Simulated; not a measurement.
## Geometry relaxation, with input and output: TaN (part 1 of 2)

The run: geometry relaxation of TaN (P6₃/mmc, 4 atoms in the cell). Method and program: DFT r2SCAN, scalar-relativistic, plane waves, PAW, no spin polarisation.

The structure was made by swapping elements on the sites of another compound; it need not be a known phase. It belongs to a series of runs on one base structure; here: Hf -> Ta on all its sites, cell and atoms relaxed.

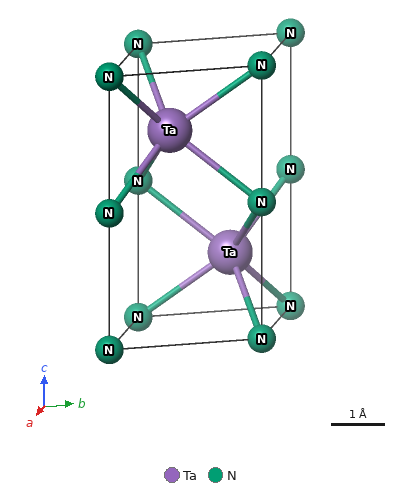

Fig. 1: The input geometry (ball-and-stick view of the cell of the calculation, seen slightly off an axis). An atom can appear more than once, as a periodic image.

**Input file**
```yaml
crystal:
  lattice:
    - [3.1017382642, 0.0, 0.0]
    - [-1.5508691321, 2.6861841327, 0.0]
    - [0.0, 0.0, 5.3518061634]
  atoms:
    - { symbol: Ta, position: [0.6666666667, 0.3333333333, 0.75] }
    - { symbol: Ta, position: [0.3333333333, 0.6666666667, 0.25] }
    - { symbol: "N", position: [0.0, 0.0, 0.0] }
    - { symbol: "N", position: [0.0, 0.0, 0.5] }
basis:
  ecutwfc: 500
kpoints:
  mp_grid: { grid: [6, 6, 4] }
hamiltonian:
  xc: r2scan
scf:
  occupations: { method: gaussian, width: 0.1 }
output:
  forces: true
  stress: true
  eigenvalues: true
relax:
  adjacent_minimum: "off"
  f_tol: 0.05
  max_steps: 60
  cell: { stress_tol: 0.5 }
```

Launch command:
```bash
dft run input.yaml --threads 1 --pin off --max-ram 2560MiB --backend cpu --events-out ev --progress --plain --runs-dir out
```

**The program's output**
```
Engine: dft, aarch64-unknown-linux-gnu
Pseudopotentials: kind: paw
Pseudopotential: Ta, paw, valence charge 13, recommended cutoff 500 eV (meta_gga), Ta.paw
Pseudopotential: N, paw, valence charge 5, recommended cutoff 500 eV (meta_gga), N.paw
Functional definition: r2SCAN
  parameter k0 = 0.174
  parameter k1 = 0.065
  parameter a1 = 4.9479
  exchange = r2scan_x(k0 = k0, k1 = k1, a1 = a1)
  correlation = r2scan_c
Crystal: 4 atoms, lattice volume = 44.590 Å³
Basis set: ecut = 500 eV, 1135 PW (Γ), exchange–correlation on 96×96×160 points (64 copies of the dense FFT grid, shifted against one another)
Bands: 22, of which v1, the nominal top of the filled ones, is band 18 counted from 1 (17 counted from 0)
Symmetry: 24 space group operations
Space group: P63/mmc (ITA 194), of the structure as read, at distance tolerance 3.5e-5 Å
k-points: 21 of 144
Non-local potential: Ta, projectors of the file, l = 0: 3, l = 1: 2, l = 2: 2, l = 3: 1
Non-local potential: N, projectors of the file, l = 0: 2, l = 1: 2, l = 2: 1
PAW form: soft (Blöchl's): semilocal exchange-correlation on the pseudo side does not see the compensation charge
PAW frozen core: Ta, regenerated for the run's functional (the file was generated under x = pbe(κ = 0.804, μ = 0.2195149727645171), c = pbe(β = 0.06672455060314922))
PAW frozen core: N, regenerated for the run's functional (the file was generated under x = pbe(κ = 0.804, μ = 0.2195149727645171), c = pbe(β = 0.06672455060314922))
PAW one-centre angular grid: Ta, 590 points (default); XC on 160 Gauss nodes
PAW one-centre angular grid: N, 302 points (default); XC on 160 Gauss nodes
Initial density: superposition of atomic densities (neutral atoms: chi_scale 0, normalization atom), corrected by the library's trained network
Initial wavefunctions: pseudopotential atomic-orbital guess
Functional: x = r2scan, c = r2scan; τ floored in thin density (d = 2e-4 eV/Å³)
SCF iter   1: F=—  HF=-20662.512145 eV  |F-HF|=—  |Δ(HF+E_count)|=         —  Δρ=1.39e-2  dr2=5.53e-2  dr2_τ=2.32e-1  ethr=1.77e-3  ⟨swp⟩=5.9  Hψ=4646  notcnv=0
automatic band count: the SCF goes on with 26 bands, as 22 were too few: the levels above may hold too much charge
preconditioner: auto → Resta (q_TF=auto, 2.633 Å⁻¹)  ε∞=5.9  [insulator: Δε(μ)=0.147 eV  Ē_g=11.194 eV  σ=0.100 eV  W_gap=0.70  n_scr=22 (ndim 8)  ℏωp=24.9 eV  f_vac=0.000  D(μ)=0.56/eV (n_scr^D=2)  ε∞_Penn≈5.9]
SCF iter   2: F=—  HF=-20662.669245 eV  |F-HF|=—  |Δ(HF+E_count)|=   1.57e-1  Δρ=9.87e-3  dr2=2.97e-2  dr2_τ=1.18e-3  ethr=1.54e-4  ⟨swp⟩=2.0  Hψ=1043  notcnv=0  defer=49
preconditioner: auto → Kerker (q_TF=auto, 2.633 Å⁻¹)  [metal: Δε(μ)=0.070 eV  Ē_g=11.185 eV  σ=0.100 eV  W_gap=0.38  n_scr=22 (ndim 8)  ℏωp=24.9 eV  f_vac=0.000  D(μ)=1.01/eV (n_scr^D=2)]
SCF iter   3: F=—  HF=-20662.680148 eV  |F-HF|=—  |Δ(HF+E_count)|=   1.09e-2  Δρ=5.50e-3  dr2=1.31e-2  dr2_τ=3.22e-3  ethr=8.25e-5  ⟨swp⟩=2.0  Hψ=814  notcnv=0  defer=49
SCF iter   4: F=—  HF=-20662.677869 eV  |F-HF|=—  |Δ(HF+E_count)|=   2.28e-3  Δρ=2.21e-3  dr2=1.81e-3  dr2_τ=1.23e-4  ethr=3.64e-5  ⟨swp⟩=2.2  Hψ=651  notcnv=0  defer=49
SCF iter   5: F=—  HF=-20662.677733 eV  |F-HF|=—  |Δ(HF+E_count)|=   1.37e-4  Δρ=4.09e-4  dr2=5.50e-5  dr2_τ=3.76e-6  ethr=5.02e-6  ⟨swp⟩=2.0  Hψ=695  notcnv=0  defer=49
SCF iter   6: F=—  HF=-20662.677789 eV  |F-HF|=—  |Δ(HF+E_count)|=   5.63e-5  Δρ=4.69e-5  dr2=5.82e-7  dr2_τ=6.31e-8  ethr=1.53e-7  ⟨swp⟩=2.0  Hψ=753  notcnv=0  defer=49
SCF iter   7: F=-20662.677791 eV  HF=-20662.677791 eV  |F-HF|=3.83e-8  |Δ(HF+E_count)|=   1.60e-6  Δρ=1.02e-5  dr2=2.27e-8  dr2_τ=1.85e-9  ethr=2.78e-10  ⟨swp⟩=9.7  Hψ=2697  notcnv=0
SCF 1 converged in 7 iterations: F = -20662.677791 eV  dr2 = 2.27e-8
  greatest PAW one-centre occupation: 0.998 electrons in one spin orbital (limit 2), on the Ta atom at site 1 (counted from 0), in its partial waves of l = 0
relax step   1: F+E_penalty+E_count = -20662.67779071 eV  Δ(F+E_penalty+E_count) = +0.000e0 eV  max|allowed force component| = 3.701e-17 eV/Å  Δτ_max = 0.0000 Å  P = -16.586 GPa  Ω = 44.590 Å³  (7 SCF iters, dr2 threshold 1.00e-7 eV, accepted)
Crystal: 4 atoms, lattice volume = 42.008 Å³
Basis set: ecut = 500 eV, 1077 PW (Γ), exchange–correlation on 96×96×160 points (64 copies of the dense FFT grid, shifted against one another)
Bands: 26, of which v1, the nominal top of the filled ones, is band 18 counted from 1 (17 counted from 0)
Initial density: handed on by an earlier stage of this run
Initial wavefunctions: those handed on with the density
iter 1 solved again at ethr=1.72e-4 eV; its pass at ethr=3.10e-3 eV (dr2=6.17e-2 eV) is discarded
SCF iter   1: F=—  HF=-20662.977577 eV  |F-HF|=—  |Δ(HF+E_count)|=         —  Δρ=1.37e-2  dr2=6.15e-2  dr2_τ=2.51e-1  ethr=1.72e-4  ⟨swp⟩=1.0  Hψ=3342  notcnv=0
preconditioner: auto → Kerker (q_TF=auto, 2.659 Å⁻¹)  [metal: Δε(μ)=0.041 eV  Ē_g=11.795 eV  σ=0.100 eV  W_gap=0.22  n_scr=10 (ndim 8)  ℏωp=25.6 eV  f_vac=0.000  D(μ)=1.25/eV (n_scr^D=4)]
SCF iter   2: F=—  HF=-20663.220106 eV  |F-HF|=—  |Δ(HF+E_count)|=   2.43e-1  Δρ=8.64e-3  dr2=2.39e-2  dr2_τ=9.72e-4  ethr=1.71e-4  ⟨swp⟩=2.0  Hψ=1052  notcnv=0
preconditioner: auto → none  [insulator: Δε(μ)=0.165 eV  Ē_g=11.770 eV  σ=0.100 eV  W_gap=0.74  n_scr=10 (ndim 8)  ℏωp=25.6 eV  f_vac=0.000  D(μ)=0.69/eV (n_scr^D=2)  ε∞_Penn≈5.7]
SCF iter   3: F=—  HF=-20663.225432 eV  |F-HF|=—  |Δ(HF+E_count)|=   5.33e-3  Δρ=2.83e-3  dr2=4.17e-3  dr2_τ=4.42e-4  ethr=6.64e-5  ⟨swp⟩=2.0  Hψ=879  notcnv=0
SCF iter   4: F=—  HF=-20663.224940 eV  |F-HF|=—  |Δ(HF+E_count)|=   4.93e-4  Δρ=1.72e-3  dr2=1.23e-3  dr2_τ=2.17e-4  ethr=1.16e-5  ⟨swp⟩=2.0  Hψ=755  notcnv=0
SCF iter   5: F=—  HF=-20663.224756 eV  |F-HF|=—  |Δ(HF+E_count)|=   1.83e-4  Δρ=8.78e-4  dr2=3.05e-4  dr2_τ=2.60e-5  ethr=3.42e-6  ⟨swp⟩=2.0  Hψ=759  notcnv=0
SCF iter   6: F=—  HF=-20663.224769 eV  |F-HF|=—  |Δ(HF+E_count)|=   1.22e-5  Δρ=1.04e-4  dr2=3.77e-6  dr2_τ=4.85e-7  ethr=8.46e-7  ⟨swp⟩=2.0  Hψ=758  notcnv=0
SCF iter   7: F=-20663.224771 eV  HF=-20663.224771 eV  |F-HF|=1.22e-7  |Δ(HF+E_count)|=   2.35e-6  Δρ=3.40e-5  dr2=3.84e-7  dr2_τ=6.21e-8  ethr=1.11e-9  ⟨swp⟩=4.8  Hψ=2809  notcnv=0
SCF 2 converged in 7 iterations: F = -20663.224771 eV  dr2 = 3.84e-7
relax step   2: F+E_penalty+E_count = -20663.22477080 eV  Δ(F+E_penalty+E_count) = -5.470e-1 eV  max|allowed force component| = 4.626e-18 eV/Å  Δτ_max = 0.0000 Å  P = +3.271 GPa  Ω = 42.008 Å³  energy of the carried Pulay correction = +1.368e-3 eV  (7 SCF iters, dr2 threshold 4.00e-7 eV, accepted)
Crystal: 4 atoms, lattice volume = 42.276 Å³
Basis set: ecut = 500 eV, 1089 PW (Γ), exchange–correlation on 96×96×160 points (64 copies of the dense FFT grid, shifted against one another)
iter 1 solved again at ethr=3.47e-6 eV; its pass at ethr=3.10e-3 eV (dr2=1.25e-3 eV) is discarded
SCF iter   1: F=—  HF=-20663.232902 eV  |F-HF|=—  |Δ(HF+E_count)|=         —  Δρ=1.99e-3  dr2=1.18e-3  dr2_τ=5.71e-3  ethr=3.47e-6  ⟨swp⟩=2.0  Hψ=2908  notcnv=0
preconditioner: auto → none  [insulator: Δε(μ)=0.296 eV  Ē_g=11.682 eV  σ=0.100 eV  W_gap=0.96  n_scr=10 (ndim 8)  ℏωp=25.5 eV  f_vac=0.000  D(μ)=0.16/eV (n_scr^D=0)  ε∞_Penn≈5.8]
SCF iter   2: F=—  HF=-20663.236580 eV  |F-HF|=—  |Δ(HF+E_count)|=   3.68e-3  Δρ=7.18e-4  dr2=9.10e-5  dr2_τ=2.02e-5  ethr=3.29e-6  ⟨swp⟩=2.0  Hψ=880  notcnv=0
SCF iter   3: F=—  HF=-20663.236639 eV  |F-HF|=—  |Δ(HF+E_count)|=   5.90e-5  Δρ=2.86e-4  dr2=1.58e-5  dr2_τ=2.06e-6  ethr=2.53e-7  ⟨swp⟩=2.0  Hψ=731  notcnv=0
SCF iter   4: F=—  HF=-20663.236650 eV  |F-HF|=—  |Δ(HF+E_count)|=   1.16e-5  Δρ=1.56e-4  dr2=9.19e-6  dr2_τ=1.68e-6  ethr=4.40e-8  ⟨swp⟩=2.0  Hψ=757  notcnv=0
SCF iter   5: F=-20663.236651 eV  HF=-20663.236651 eV  |F-HF|=3.49e-7  |Δ(HF+E_count)|=   2.44e-7  Δρ=3.94e-5  dr2=3.38e-7  dr2_τ=3.68e-8  ethr=1.11e-9  ⟨swp⟩=3.6  Hψ=2264  notcnv=0
SCF 3 converged in 5 iterations: F = -20663.236651 eV  dr2 = 3.38e-7
relax step   3: F+E_penalty+E_count = -20663.23665102 eV  Δ(F+E_penalty+E_count) = -1.188e-2 eV  max|allowed force component| = 4.337e-18 eV/Å  Δτ_max = 0.0000 Å  P = +1.074 GPa  Ω = 42.276 Å³  energy of the carried Pulay correction = +1.227e-3 eV  (5 SCF iters, dr2 threshold 4.00e-7 eV, accepted)
Crystal: 4 atoms, lattice volume = 42.422 Å³
iter 1 solved again at ethr=1.29e-7 eV; its pass at ethr=3.10e-3 eV (dr2=4.64e-5 eV) is discarded
SCF iter   1: F=—  HF=-20663.236551 eV  |F-HF|=—  |Δ(HF+E_count)|=         —  Δρ=3.48e-4  dr2=4.30e-5  dr2_τ=4.74e-4  ethr=1.29e-7  ⟨swp⟩=3.1  Hψ=2647  notcnv=0
preconditioner: auto → none  [insulator: Δε(μ)=0.292 eV  Ē_g=11.651 eV  σ=0.100 eV  W_gap=0.96  n_scr=10 (ndim 8)  ℏωp=25.5 eV  f_vac=0.000  D(μ)=0.16/eV (n_scr^D=0)  ε∞_Penn≈5.8]
SCF iter   2: F=—  HF=-20663.237094 eV  |F-HF|=—  |Δ(HF+E_count)|=   5.43e-4  Δρ=1.94e-4  dr2=1.17e-5  dr2_τ=6.85e-7  ethr=1.19e-7  ⟨swp⟩=2.0  Hψ=906  notcnv=0
SCF iter   3: F=—  HF=-20663.237102 eV  |F-HF|=—  |Δ(HF+E_count)|=   8.55e-6  Δρ=2.05e-4  dr2=1.93e-5  dr2_τ=2.29e-6  ethr=3.25e-8  ⟨swp⟩=2.0  Hψ=757  notcnv=0
SCF iter   4: F=-20663.237097 eV  HF=-20663.237097 eV  |F-HF|=1.95e-7  |Δ(HF+E_count)|=   5.13e-6  Δρ=3.30e-5  dr2=2.01e-7  dr2_τ=5.05e-8  ethr=1.11e-9  ⟨swp⟩=3.5  Hψ=2218  notcnv=0
SCF 4 converged in 4 iterations: F = -20663.237097 eV  dr2 = 2.01e-7
relax step   4: F+E_penalty+E_count = -20663.23709715 eV  Δ(F+E_penalty+E_count) = -4.461e-4 eV  max|allowed force component| = 6.361e-18 eV/Å  Δτ_max = 0.0000 Å  P = -0.191 GPa  Ω = 42.422 Å³  energy of the carried Pulay correction = +1.149e-3 eV  (4 SCF iters, dr2 threshold 4.00e-7 eV, accepted)
Basis set: ecut = 500 eV, 1089 PW (Γ), exchange–correlation on 96×96×180 points (64 copies of the dense FFT grid, shifted against one another)
Initial wavefunctions: pseudopotential atomic-orbital guess (no wavefunctions were taken with the density)
iter 1 solved again at ethr=2.04e-8 eV; its pass at ethr=3.10e-3 eV (dr2=7.35e-6 eV) is discarded
SCF iter   1: F=—  HF=-20663.236326 eV  |F-HF|=—  |Δ(HF+E_count)|=         —  Δρ=2.49e-4  dr2=2.66e-6  dr2_τ=2.13e-5  ethr=2.04e-8  ⟨swp⟩=3.6  Hψ=4029  notcnv=0
preconditioner: auto → none  [insulator: Δε(μ)=0.288 eV  Ē_g=11.652 eV  σ=0.100 eV  W_gap=0.96  n_scr=10 (ndim 8)  ℏωp=25.5 eV  f_vac=0.000  D(μ)=0.17/eV (n_scr^D=0)  ε∞_Penn≈5.8]
SCF iter   2: F=—  HF=-20663.236337 eV  |F-HF|=—  |Δ(HF+E_count)|=   1.10e-5  Δρ=1.23e-4  dr2=6.62e-7  dr2_τ=9.58e-7  ethr=7.38e-9  ⟨swp⟩=2.8  Hψ=813  notcnv=0
SCF iter   3: F=—  HF=-20663.236341 eV  |F-HF|=—  |Δ(HF+E_count)|=   3.96e-6  Δρ=3.19e-5  dr2=4.30e-7  dr2_τ=6.76e-8  ethr=1.84e-9  ⟨swp⟩=3.0  Hψ=930  notcnv=0
SCF iter   4: F=-20663.236341 eV  HF=-20663.236341 eV  |F-HF|=5.86e-9  |Δ(HF+E_count)|=   8.07e-8  Δρ=4.73e-6  dr2=1.82e-9  dr2_τ=1.21e-9  ethr=1.11e-11  ⟨swp⟩=4.1  Hψ=2305  notcnv=0
SCF 5 converged in 4 iterations: F = -20663.236341 eV  dr2 = 1.82e-9
relax step   5: F+E_penalty+E_count = -20663.23634131 eV  Δ(F+E_penalty+E_count) = +7.558e-4 eV  max|allowed force component| = 6.361e-18 eV/Å  Δτ_max = 0.0000 Å  P = -0.175 GPa  Ω = 42.422 Å³  stress off target by 2.51e-1 GPa  SCF on the basis re-selected at this cell (its energy is not comparable with the rows above)  (4 SCF iters)
```

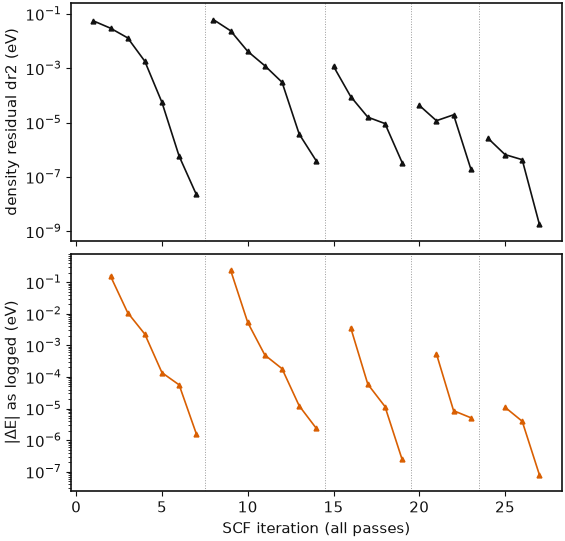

Fig. 2: Convergence of the self-consistent field: density residual dr2 and size of the energy change against the SCF iteration. The dotted lines part the SCF passes of the relaxation: geometry steps, rejected trials and re-solves on a re-selected basis. The 5 passes take 4 to 7 iterations each, 27 in all.

The r2SCAN cell relaxation behind this (4 atoms in its input) took 17 s (wall time) on one thread of Arm Neoverse V2, with a peak memory of 0.42 GiB. The host was shared with other jobs. The program was a development build.
